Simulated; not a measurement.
# Single-point calculation, with input and output: Ta

System: Ta (slab, 12 atoms in the cell).
Method: DFT PBE+D3(BJ), scalar-relativistic, plane waves, PAW, no spin polarisation.

The structure derives from an entry of the Crystallography Open Database. It belongs to a series of runs on one base structure; here: the slab at its places in the relaxed adsorbed structure. Figures and captions count atoms from 1; the log counts them from 0 in places.

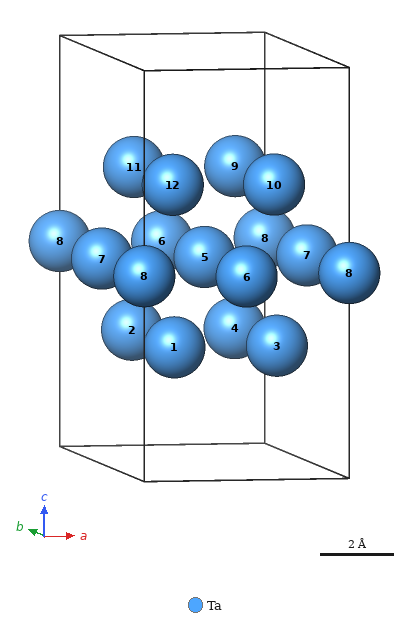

Figure 1. The structure as given in the input (spheres-only view of the cell of the calculation, with the vacuum cut short, seen slightly off an axis; atoms are numbered from 1 in the order of the input). An atom can appear more than once, as a periodic image.

Results in brief

| quantity | value |
| --- | --- |
| outcome | converged |
| electrons treated | 156 |
| free energy | −119183.0261 eV |
| work function, top face | 4.76 eV |
| work function, bottom face | 4.74 eV |
| Fermi energy | 2.776 eV |
| gap on the k-point mesh | none (metallic) |
| work function (upper face) | 4.76 eV |
| largest force (length of the vector) | 0.593 eV/Å |
| hardware | 4 threads of Intel Xeon (Granite Rapids), 32 GiB of memory available, shared host |
| wall time | 8.7 s (CPU time 32 s) |
| peak memory | 1.6 GiB |

Notes

Spin–orbit coupling is left out, which matters for Ta.

Input file
```yaml
crystal:
  lattice:
    - [5.6896945747, 0.0, 0.0]
    - [-1.8965648582, 5.3642954889, 0.0]
    - [0.0, 0.0, 22.6456161668]
  atoms:
    - { symbol: Ta, position: [0.25, 0.25, 0.3532692571] }
    - { symbol: Ta, position: [0.25, 0.75, 0.3532692571] }
    - { symbol: Ta, position: [0.75, 0.25, 0.3532692571] }
    - { symbol: Ta, position: [0.75, 0.75, 0.3532692571] }
    - { symbol: Ta, position: [0.5004412707, 0.5000751034, 0.4536497393] }
    - { symbol: Ta, position: [0.4995957979, 0.0003652756, 0.4512526843] }
    - { symbol: Ta, position: [2.00088e-05, 0.4999958024, 0.4536661009] }
    - { symbol: Ta, position: [-8.60683e-05, -0.0004254398, 0.453648112] }
    - { symbol: Ta, position: [0.7521227192, 0.7479069688, 0.5547182631] }
    - { symbol: Ta, position: [0.7289872033, 0.2324977637, 0.5545571822] }
    - { symbol: Ta, position: [0.2674605581, 0.7709611793, 0.5546144044] }
    - { symbol: Ta, position: [0.244478345, 0.2554646451, 0.5551207646] }
basis:
  ecutwfc: 420
kpoints:
  mp_grid: { grid: [4, 4, 1] }
hamiltonian:
  xc: pbe
  dispersion: d3bj
scf:
  occupations: { method: gaussian, width: 0.1 }
output:
  forces: true
  eigenvalues: true
  write_density: true
  volumetric_format: npy
efield:
  axis: 3
  dipole_correction: true
  ramp_width: 0.04
```

Command:
```bash
dft run input.yaml --threads 4 --pin off --max-ram 10240MiB --backend cpu --events-out ev --progress --plain --runs-dir out
```

Output
```
Engine: dft, x86_64-unknown-linux-gnu
Pseudopotentials: kind: paw
Pseudopotential: Ta, paw, valence charge 13, recommended cutoff 420 eV (normal), Ta.paw
Functional definition: PBE
  parameter kappa = 0.804
  parameter beta = 0.06672455060314922
  exchange = pbe_x(kappa = kappa, mu = beta*pi^2/3)
  correlation = pbe_c(beta = beta)
Crystal: 12 atoms, lattice volume = 691.171 Å³
Basis set: ecut = 420 eV, 13523 PW (Γ), exchange–correlation on 80×80×320 points (8 copies of the dense FFT grid, shifted against one another)
Bands: 94, of which v1, the nominal top of the filled ones, is band 78 counted from 1 (77 counted from 0)
Symmetry: 1 space group operations
Space group: P1 (ITA 1), of the structure as read, at distance tolerance 8.8e-5 Å
k-points: 10 of 16 (time reversal used)
Non-local potential: Ta, projectors of the file, l = 0: 3, l = 1: 2, l = 2: 2, l = 3: 1
PAW form: soft (Blöchl's): semilocal exchange-correlation on the pseudo side does not see the compensation charge
PAW one-centre angular grid: Ta, 590 points (default); XC on 64 Gauss nodes
Initial density: superposition of atomic densities (neutral atoms: chi_scale 0, normalization atom), corrected by the library's trained network
Initial wavefunctions: pseudopotential atomic-orbital guess
Functional: x = pbe(κ = 0.804, μ = 0.2195149727645171), c = pbe(β = 0.06672455060314922)
SCF iter   1: F=—  HF=-119183.056263 eV  |F-HF|=—  |Δ(HF+E_count)|=         —  Δρ=3.86e-3  dr2=5.17e-1  ethr=1.77e-3  p=-0.004 e·Å  D=-1.10e-3 V/Å  ΔV_dip=0.02 eV  dr2_dipole=1.17e-3  V_vac-E_F(+/−)=4.82/4.80 eV  ⟨swp⟩=10.3  Hψ=4750  notcnv=0
efield: sawtooth ramp at fractional position 0.9342 (placed from the atoms, in the widest stretch of the axis that holds none; the zero of the levels goes with the place), width 0.0400; the density the first Hamiltonian is built on has a dipole p = -0.004 e·Å; the dipole correction subtracts the counter field D = -1.10e-3 V/Å, which shifts the + side's vacuum level by +0.02 eV against the − side's; the planar-averaged density in the ramp window peaks in size at 8.7e-6 e/Å³
preconditioner: auto → LDOS  [metal: Δε(μ)=0.039 eV  Ē_g=3.579 eV  σ=0.100 eV  W_gap=0.21  n_scr=102 (ndim 8)  ℏωp=10.9 eV  f_vac=0.600  D(μ)=15.41/eV (n_scr^D=90)  β→1.0]
SCF iter   2: F=—  HF=-119183.025768 eV  |F-HF|=—  |Δ(HF+E_count)|=   3.05e-2  Δρ=1.37e-3  dr2=2.97e-2  ethr=3.32e-4  p=-0.004 e·Å  D=-1.01e-3 V/Å  ΔV_dip=0.02 eV  dr2_dipole=1.15e-3  V_vac-E_F(+/−)=4.72/4.70 eV  ⟨swp⟩=2.3  Hψ=1348  notcnv=0  defer=35
SCF iter   3: F=—  HF=-119183.026509 eV  |F-HF|=—  |Δ(HF+E_count)|=   7.41e-4  Δρ=4.19e-4  dr2=5.52e-3  ethr=1.90e-5  p=-0.006 e·Å  D=-1.51e-3 V/Å  ΔV_dip=0.03 eV  dr2_dipole=2.04e-5  V_vac-E_F(+/−)=4.77/4.74 eV  ⟨swp⟩=2.4  Hψ=1523  notcnv=0  defer=35
SCF iter   4: F=—  HF=-119183.026445 eV  |F-HF|=—  |Δ(HF+E_count)|=   6.37e-5  Δρ=1.58e-4  dr2=2.58e-4  ethr=3.54e-6  p=-0.005 e·Å  D=-1.32e-3 V/Å  ΔV_dip=0.03 eV  dr2_dipole=1.21e-5  V_vac-E_F(+/−)=4.76/4.73 eV  ⟨swp⟩=2.2  Hψ=1379  notcnv=0  defer=35
SCF iter   5: F=—  HF=-119183.026458 eV  |F-HF|=—  |Δ(HF+E_count)|=   1.26e-5  Δρ=5.27e-5  dr2=2.24e-5  ethr=1.65e-7  p=-0.005 e·Å  D=-1.32e-3 V/Å  ΔV_dip=0.03 eV  dr2_dipole=4.08e-8  V_vac-E_F(+/−)=4.76/4.73 eV  ⟨swp⟩=2.7  Hψ=1590  notcnv=0  defer=35
SCF iter   6: F=—  HF=-119183.026061 eV  |F-HF|=—  |Δ(HF+E_count)|=   3.97e-4  Δρ=1.82e-5  dr2=4.87e-6  ethr=1.44e-8  p=-0.005 e·Å  D=-1.29e-3 V/Å  ΔV_dip=0.03 eV  dr2_dipole=5.96e-8  V_vac-E_F(+/−)=4.76/4.73 eV  ⟨swp⟩=2.6  Hψ=1814  notcnv=0  defer=29
SCF iter   7: F=—  HF=-119183.026063 eV  |F-HF|=—  |Δ(HF+E_count)|=   1.59e-6  Δρ=4.01e-6  dr2=2.56e-7  ethr=3.12e-9  p=-0.005 e·Å  D=-1.28e-3 V/Å  ΔV_dip=0.03 eV  dr2_dipole=1.40e-10  V_vac-E_F(+/−)=4.76/4.74 eV  ⟨swp⟩=2.3  Hψ=1472  notcnv=0  defer=29
SCF iter   8: F=-119183.026063 eV  HF=-119183.026063 eV  |F-HF|=3.90e-8  |Δ(HF+E_count)|=   2.31e-7  Δρ=1.40e-6  dr2=3.63e-8  ethr=6.41e-11  p=-0.005 e·Å  D=-1.27e-3 V/Å  ΔV_dip=0.03 eV  dr2_dipole=1.79e-11  V_vac-E_F(+/−)=4.76/4.74 eV  ⟨swp⟩=17.7  Hψ=4706  notcnv=0
SCF 1 converged in 8 iterations: F = -119183.026063 eV  dr2 = 3.63e-8
  greatest PAW one-centre occupation: 1.000 electrons in one spin orbital (limit 2), on the Ta atom at site 5 (counted from 0), in its partial waves of l = 0
SCF converged after 8 iterations
Free energy (F): -119183.026063 eV
Harris-Foulkes:  -119183.026063 eV  (|F-HF|=3.90e-8)
Internal energy: -119182.945434 eV  (E = F + TS)
E sigma→0 (E₀):  -119182.985749 eV
Entropy (-TS):   -0.080629 eV (-6.719 meV/atom)
Fermi energy:    2.775678 eV
Dipole field:    D = -0.001266 V/Å  (p = -0.004838 e·Å, saw-weighted, corrected)
Work function:   Φ+ = 4.7648 eV   Φ− = 4.7361 eV
Levels:          The Fermi level and band energies are counted from a zero that moves with the ramp; work functions are not
--- Per-component energies (eV) ---
  E_band       = -3746.792586
  E_kinetic    = 4376.349755
  E_local      = -142734.808665  (includes V_loc(G=0)·N_el)
  E_nonlocal   = 182.441886
  E_hartree    = 69107.924752
  E_xc         = -2609.887346
  E_vxc        = -2433.051393  (∫ρ·V_xc dr)
  E_paw        = -100758.666247  (= ΣΔE_a)
  E_vpaw       = -1353.623082  (= ΣTr[D̂ρ^β])
  E_aug_tail   = 0.001842  (compensation charges beyond the density's cutoff)
  E_efield     = 0.000003  (sawtooth field / dipole correction)
  E_vefield    = -0.002244  (∫n·V_field dr)
  E_ewald      = 53258.820371
  E_disp       = -5.121785  (pairwise vdW)
  E_smearing   = -0.080629  (= −TS)
  E_closure    = 0.000000  (closes the sum)
  Σ components = -119183.026063   (vs F -119183.026063, Δ=0.00e0)
--- Forces (eV/Å), atoms counted from 1 ---
  atom   1  Ta    -0.06498781     0.04584987     0.03554825
  atom   2  Ta    -0.01422238    -0.02590987    -0.08109184
  atom   3  Ta     0.01974011     0.02225257    -0.08322743
  atom   4  Ta     0.06682346    -0.04743100     0.01786302
  atom   5  Ta    -0.07952349     0.02926086     0.07526712
  atom   6  Ta     0.02451342    -0.01769134     0.41951313
  atom   7  Ta     0.00244791    -0.00131544     0.26245546
  atom   8  Ta    -0.05395544     0.06383864     0.07510873
  atom   9  Ta     0.12936159    -0.09299502    -0.17434433
  atom  10  Ta     0.35768003     0.45253848    -0.13740073
  atom  11  Ta    -0.30548299    -0.48605748    -0.14654088
  atom  12  Ta    -0.08239603     0.05766069    -0.26310794
  max |Σ_I F_I| component: 4.26e-5 eV/Å
--- Band table (eV; the first three rows and the last of 10) ---
  k-point 0: bands = ["-64.7258", "-64.6807", "-64.6616", "-64.6540", "-64.6248", "-64.6160", "-64.6022", "-64.5695", "-64.4006", "-64.2990", "-64.2947", "-64.2044", "-31.7602", "-31.7425", "-31.7380", "-31.6732", "-31.6658", "-31.6321", "-31.6229", "-31.6204", "-31.6183", "-31.3673", "-31.3604", "-31.3566", "-31.3322", "-31.2528", "-31.2515", "-31.2323", "-31.1777", "-31.0187", "-31.0133", "-30.9214", "-30.9050", "-30.8852", "-30.8533", "-30.8177", "-30.7747", "-30.7532", "-30.6887", "-30.6427", "-30.6376", "-30.6072", "-30.6035", "-30.5474", "-30.4720", "-30.4475", "-30.3947", "-30.3683", "-4.6392", "-2.9628", "-1.9157", "-1.3777", "-1.3741", "-1.2396", "-1.2285", "-1.2261", "-0.9226", "-0.7605", "-0.3623", "-0.3488", "-0.3296", "1.0186", "1.1408", "1.1570", "1.1983", "1.2013", "1.2099", "1.2560", "1.2753", "1.6777", "1.9830", "2.2656", "2.4380", "2.5180", "2.5291", "2.9611", "3.2206", "3.3240", "3.3247", "3.8732", "3.9195", "3.9689", "4.0094", "4.3998", "4.4162", "4.6068", "5.3692", "5.4092", "5.4126", "5.5124", "5.9102", "6.0893", "6.0958", "6.2747"]
  k-point 1: bands = ["-64.7166", "-64.6713", "-64.6680", "-64.6509", "-64.6290", "-64.6218", "-64.6015", "-64.5756", "-64.3970", "-64.3007", "-64.2929", "-64.2081", "-31.7158", "-31.6727", "-31.6540", "-31.6242", "-31.6082", "-31.6064", "-31.5731", "-31.5529", "-31.4982", "-31.3834", "-31.3776", "-31.3679", "-31.3034", "-31.2680", "-31.2539", "-31.2267", "-31.1957", "-31.0458", "-30.9877", "-30.9664", "-30.9539", "-30.9411", "-30.8635", "-30.8528", "-30.8211", "-30.7572", "-30.6990", "-30.6884", "-30.6653", "-30.6321", "-30.6226", "-30.5642", "-30.5527", "-30.4971", "-30.4557", "-30.3885", "-4.1393", "-2.4816", "-1.7184", "-1.4029", "-1.1760", "-0.9759", "-0.8923", "-0.8224", "-0.5370", "-0.5218", "-0.2806", "0.0880", "0.2754", "1.0423", "1.1117", "1.2465", "1.2832", "1.3135", "1.3817", "1.4472", "1.5579", "1.5981", "1.9854", "2.1083", "2.1297", "2.2519", "2.3047", "2.6616", "2.7646", "2.8708", "3.2284", "3.3005", "3.3116", "3.4289", "3.4410", "3.6438", "4.1006", "4.4137", "4.5411", "4.6181", "5.3416", "5.3994", "5.5834", "5.8368", "5.9061", "5.9480"]
  k-point 2: bands = ["-64.7001", "-64.6843", "-64.6503", "-64.6475", "-64.6394", "-64.6337", "-64.5906", "-64.5893", "-64.3931", "-64.3043", "-64.2891", "-64.2122", "-31.6437", "-31.6248", "-31.5740", "-31.5720", "-31.5684", "-31.5331", "-31.4902", "-31.4712", "-31.4231", "-31.4186", "-31.3227", "-31.3057", "-31.2859", "-31.2176", "-31.2088", "-31.1858", "-31.1698", "-31.1485", "-31.1251", "-31.1155", "-31.0538", "-31.0382", "-30.8620", "-30.7994", "-30.7950", "-30.7711", "-30.7489", "-30.7193", "-30.7077", "-30.6910", "-30.6643", "-30.6329", "-30.6210", "-30.5544", "-30.4616", "-30.3930", "-2.9141", "-2.8842", "-1.5283", "-1.4953", "-0.3975", "-0.3934", "-0.3748", "-0.3373", "-0.2904", "-0.1998", "0.3557", "0.3589", "0.9540", "0.9629", "1.0268", "1.0661", "1.2280", "1.2330", "1.3210", "1.3304", "1.7342", "1.7742", "1.9206", "2.0375", "2.0963", "2.1703", "2.2410", "2.3481", "2.3719", "2.4266", "2.5286", "2.5609", "2.9055", "2.9653", "3.1495", "3.1950", "4.1062", "4.1900", "4.4755", "4.5207", "4.5822", "4.6058", "4.7110", "4.8612", "5.4967", "5.8149"]
  k-point 9: bands = ["-64.6783", "-64.6716", "-64.6543", "-64.6536", "-64.6362", "-64.6245", "-64.6145", "-64.6023", "-64.3862", "-64.2977", "-64.2946", "-64.2206", "-31.5538", "-31.5305", "-31.4717", "-31.4703", "-31.4696", "-31.4632", "-31.3122", "-31.2971", "-31.2796", "-31.2750", "-31.2675", "-31.2508", "-31.2418", "-31.1925", "-31.1849", "-31.1584", "-31.1499", "-31.1447", "-31.1269", "-31.1059", "-31.1037", "-31.0851", "-31.0420", "-31.0233", "-30.9370", "-30.8799", "-30.8758", "-30.8219", "-30.7600", "-30.7310", "-30.7236", "-30.6724", "-30.6517", "-30.6307", "-30.6043", "-30.5676", "-2.3555", "-2.3513", "-0.8423", "-0.8360", "-0.8259", "-0.8238", "-0.1513", "-0.1462", "0.1684", "0.1801", "0.9543", "1.1057", "1.1499", "1.1649", "1.2444", "1.3178", "1.3655", "1.3782", "1.5394", "1.5718", "1.8612", "1.8920", "1.9237", "1.9395", "2.4693", "2.5074", "2.5702", "2.5798", "2.6495", "2.6738", "2.7728", "2.8496", "2.8785", "3.0305", "3.2696", "3.3617", "3.7093", "3.7383", "3.7823", "3.8482", "4.5233", "4.5374", "4.6490", "4.7824", "4.8921", "4.9065"]
```

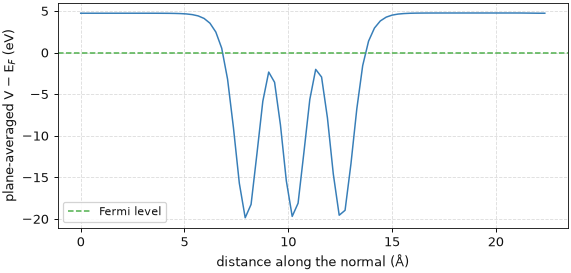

Figure 2. Plane average of the electrostatic potential energy of an electron across the cell, from the Fermi level. The vacuum level lies 4.76 eV above the Fermi level on the upper side and 4.74 eV on the lower.

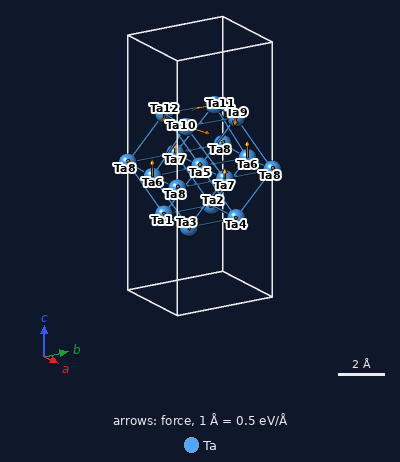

Figure 3. Forces on the atoms as orange arrows (ball-and-stick view of the cell of the calculation, with the vacuum cut short, seen slightly off an axis; atoms are numbered from 1 in the order of the input). The largest act on Ta10, Ta11 (0.59 eV/Å); Ta6 (0.42 eV/Å); Ta12 (0.28 eV/Å); Ta7 (0.26 eV/Å), among others. The geometry is not a stationary point of this energy.

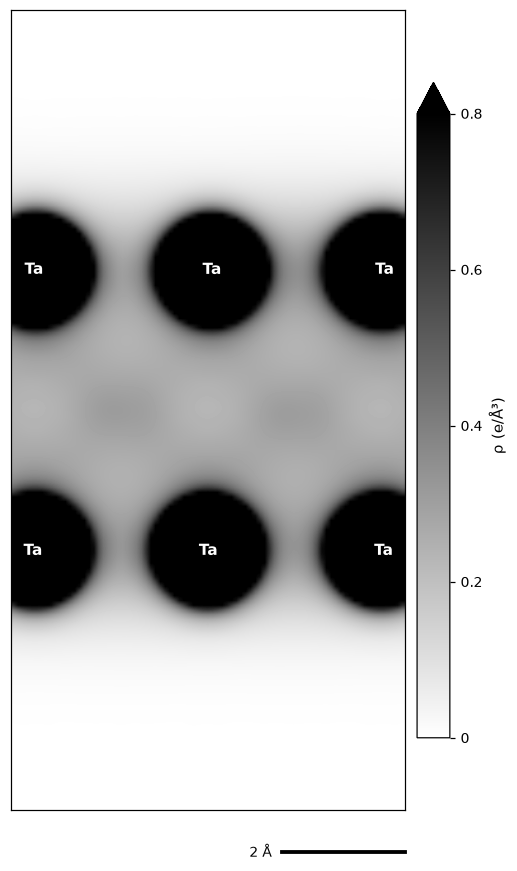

Figure 4. Valence pseudo-density on the (010) plane of the calculation cell, a cut from vacuum to vacuum. Ta–Ta (2.80 Å): ρ is about 0.35 e/Å³ halfway. Ta–Ta (2.84 Å): ρ is about 0.33 e/Å³ halfway. Ta–Ta (2.89 Å): the density is about 0.3 e/Å³ at the midpoint. The density dies away to nearly zero in the vacuum. The fields are those of the smooth PAW valence density.

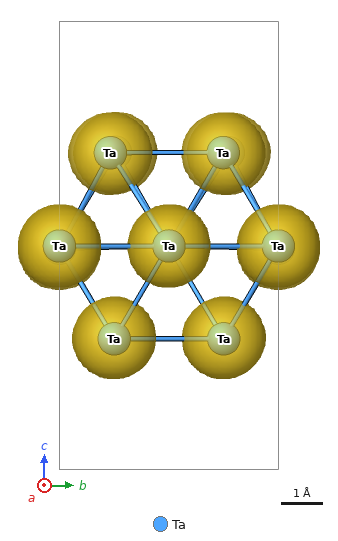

Figure 5. Isosurface of the valence electron density at 0.6 e/Å³ (yellow), seen along the a axis. Sticks mark near contacts. At this value the density breaks into separate islands; it holds about 70 % of the electrons treated as valence (semicore included). It is pinched off along the Ta–Ta (2.76 Å), Ta–Ta (2.80 Å), Ta–Ta (2.84 Å) and Ta–Ta (2.89 Å) contacts. On the grid the lowest density along these lines, outside the cores, is 0.36 e/Å³ (Ta–Ta, 2.76 Å), 0.36 e/Å³ (Ta–Ta, 2.80 Å), 0.33 e/Å³ (Ta–Ta, 2.84 Å) and 0.3 e/Å³ (Ta–Ta, 2.89 Å).
